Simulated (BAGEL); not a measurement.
# CH2F2 (difluoromethane) at B3LYP/6-31G(d) (density fitting with qzvpp-jkfit, spherical functions)

Aim: the energy change on altering one bond length of CH2F2 (difluoromethane) at B3LYP/6-31G* (density fitting with qzvpp-jkfit, spherical functions), from 2 runs. 

The calculation is run with BAGEL 1.2.2.

16 further runs of the same task are left out: 16 set aside as unsound or not needed.

**The experiment to reproduce.**

NIST CCCBDB quotes, for the gas: dipole moment 1.97 D.

The results are compared with them further down.

### 1 The system as given

CH2F2 has 5 atoms, charge 0, and is taken as a singlet. As SMILES, `FCF`. The coordinates come from a PBE0-D4/def2-TZVP relaxation.

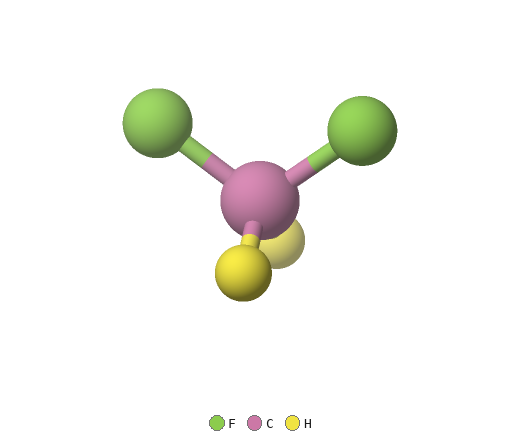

The structure, seen from a chosen angle (fluorine green, carbon pink, hydrogen yellow).

### 2 The energy at B3LYP/6-31G(d) (density fitting with qzvpp-jkfit, spherical functions)

Contents of job.json:

```json
{ "bagel" : [

{
  "title" : "molecule",
  "basis" : "6-31gs.json",
  "df_basis" : "qzvpp-jkfit",
  "angstrom" : true,
  "geometry" : [
    { "atom" : "F", "xyz" : [      -1.073300,       0.191200,       0.698300 ] },
    { "atom" : "C", "xyz" : [       0.010100,      -0.016900,      -0.082300 ] },
    { "atom" : "F", "xyz" : [       1.090500,      -0.179200,       0.713200 ] },
    { "atom" : "H", "xyz" : [      -0.142700,      -0.932900,      -0.659500 ] },
    { "atom" : "H", "xyz" : [       0.165300,       0.864200,      -0.711100 ] }
  ]
},

{
  "title" : "ks",
  "xc_func" : "b3lyp"
},

{
  "title" : "print",
  "file" : "orbitals.molden",
  "orbitals" : true
}

]}
```

The basis set 6-31G* is read from a file made from the Basis Set Exchange's data (not shown).

Run with:

```bash
$ BAGEL_NUM_THREADS=1 BAGEL job.json > job.out
```

The program printed:

```text
* using 1 threads per process

  ===============================================================
  ===============================================================

  *** Geometry ***

  { "atom" : "F", "xyz" : [     -2.028243,      0.361316,      1.319596 ] },
  { "atom" : "C", "xyz" : [      0.019086,     -0.031936,     -0.155524 ] },
  { "atom" : "F", "xyz" : [      2.060746,     -0.338639,      1.347753 ] },
  { "atom" : "H", "xyz" : [     -0.269664,     -1.762926,     -1.246274 ] },
  { "atom" : "H", "xyz" : [      0.312372,      1.633101,     -1.343784 ] },

  Number of auxiliary basis functions:      265

  Since a DF basis is specified, we compute 2- and 3-index integrals:
    o Being stored without compression. Storage requirement is 0.004 GB

  Number of basis functions:       46
  Number of electrons      :       26

    * METHOD: MOLECULE                             0.05

  *** Kohn-Sham DFT ***

    * Removing 7492 points whose weight is below 1.00e-10
    * Grid points: 67038

  === Nuclear Repulsion ===
    77.4682105308

       - DIIS with orbital gradients will be used.

  === KS iteration (b3lyp / 6-31gs.json) ===
      0       -220.72288784          0.18057524           0.13
      1       -207.22055535          0.27093626           0.10
      2       -221.50461396          0.20173099           0.08
      3       -238.48621510          0.05416193           0.08
      4       -238.84706280          0.02909271           0.08
      5       -238.96680425          0.00524089           0.08
      6       -238.96946198          0.00246933           0.08
      7       -238.97021528          0.00051862           0.08
      8       -238.97024093          0.00021195           0.11
      9       -238.97024709          0.00007075           0.08
     10       -238.97024773          0.00002513           0.08
     11       -238.97024785          0.00000194           0.08
     12       -238.97024785          0.00000019           0.08
     13       -238.97024785          0.00000005           0.08
     14       -238.97024785          0.00000001           0.08
     15       -238.97024785          0.00000000           0.08
    * SCF iteration converged.

    * Permanent dipole moment:
           (   -0.001242,     0.019349,     0.664708) a.u.

    * METHOD: KS                                   1.60

    * METHOD: PRINT                                0.01

  ===============================================================
```

Run time: 2.2 s. Hardware: 1 thread of AMD EPYC 9R14 (Zen 4), shared host; peak memory 0.17 GiB.

### 3 The distorted shape

Contents of dft.json:

```json
{ "bagel" : [

{
  "title" : "molecule",
  "basis" : "6-31gs.json",
  "df_basis" : "qzvpp-jkfit",
  "angstrom" : true,
  "geometry" : [
    { "atom" : "F", "xyz" : [      -1.259544,      -0.866143,       1.452876 ] },
    { "atom" : "C", "xyz" : [      -0.176144,      -1.074243,       0.672276 ] },
    { "atom" : "F", "xyz" : [       0.904256,      -1.236543,       1.467776 ] },
    { "atom" : "H", "xyz" : [      -0.328944,      -1.990243,       0.095076 ] },
    { "atom" : "H", "xyz" : [       0.165300,       0.864200,      -0.711100 ] }
  ]
},

{
  "title" : "ks",
  "xc_func" : "b3lyp"
},

{
  "title" : "print",
  "file" : "orbitals.molden",
  "orbitals" : true
}

]}
```

The basis set 6-31G* is read from a file made from the Basis Set Exchange's data (not shown).

Run with:

```bash
$ BAGEL_NUM_THREADS=1 BAGEL dft.json > dft.out
```

The program printed:

```text
* using 1 threads per process

  ===============================================================
  ===============================================================

  *** Geometry ***

  { "atom" : "F", "xyz" : [     -2.380193,     -1.636773,      2.745538 ] },
  { "atom" : "C", "xyz" : [     -0.332864,     -2.030025,      1.270418 ] },
  { "atom" : "F", "xyz" : [      1.708796,     -2.336728,      2.773695 ] },
  { "atom" : "H", "xyz" : [     -0.621614,     -3.761014,      0.179668 ] },
  { "atom" : "H", "xyz" : [      0.312372,      1.633101,     -1.343784 ] },

  Number of auxiliary basis functions:      265

  Since a DF basis is specified, we compute 2- and 3-index integrals:
    o Being stored without compression. Storage requirement is 0.004 GB

  Number of basis functions:       46
  Number of electrons      :       26

    * METHOD: MOLECULE                             0.05

  *** Kohn-Sham DFT ***

    * Removing 6322 points whose weight is below 1.00e-10
    * Grid points: 68208

  === Nuclear Repulsion ===
    74.0490949383

       - DIIS with orbital gradients will be used.

  === KS iteration (b3lyp / 6-31gs.json) ===
      0       -220.84876297          0.17831800           0.14
      1       -206.33454980          0.24668446           0.10
      2       -222.82892329          0.19179370           0.08
      3       -237.87984120          0.05373139           0.08
      4       -238.18328276          0.05373773           0.08
      5       -238.77995514          0.00758601           0.08
      6       -238.74665846          0.01327091           0.08
      7       -238.80039682          0.00306320           0.08
      8       -238.80167474          0.00181974           0.12
      9       -238.80239481          0.00087935           0.08
     10       -238.80260554          0.00023873           0.08
     11       -238.80262144          0.00001550           0.08
     12       -238.80262151          0.00000537           0.08
     13       -238.80262151          0.00000355           0.08
     14       -238.80262151          0.00000045           0.08
     15       -238.80262151          0.00000017           0.08
     16       -238.80262151          0.00000001           0.08
     17       -238.80262151          0.00000000           0.08
    * SCF iteration converged.

    * Permanent dipole moment:
           (    0.105214,     0.620265,     0.144732) a.u.

    * METHOD: KS                                   1.78

    * METHOD: PRINT                                0.01

  ===============================================================
```

Wall time 2.3 s (1 thread of AMD EPYC 9R14 (Zen 4), shared host); peak memory 0.17 GiB.

### 4 What came out

At B3LYP/6-31G* (density fitting with qzvpp-jkfit, spherical functions):

```
                                                         quantity          value
                                        first shape: total energy  -238.97025 Eh
                                       first shape: dipole moment         1.69 D
                                         first shape: HOMO energy       -9.15 eV
                                         first shape: LUMO energy        2.94 eV
                                       first shape: HOMO–LUMO gap       12.09 eV
                                    distorted shape: total energy  -238.80262 Eh
                                   distorted shape: dipole moment         1.64 D
                                     distorted shape: HOMO energy       -7.04 eV
                                     distorted shape: LUMO energy       -3.43 eV
                                   distorted shape: HOMO–LUMO gap        3.61 eV
energy change with the C2–H5 bond stretched from 1.094 to 2.406 Å       4.561 eV
```

**Reading.** One bond (distorted shape) is far stretched, which a spin-restricted single reference describes badly; a broken-symmetry solution may lie lower. With the C2–H5 bond stretched from 1.094 to 2.406 Å the energy rises by 4.56 eV (440 kJ/mol). The first shape isn't relaxed at this level, so the change isn't measured from a minimum. A restricted reference can't describe the breaking bond well at this length. Experiment gives 1.97 D for the dipole moment (NIST CCCBDB), so the computed value is 0.28 D (14 %) too low.
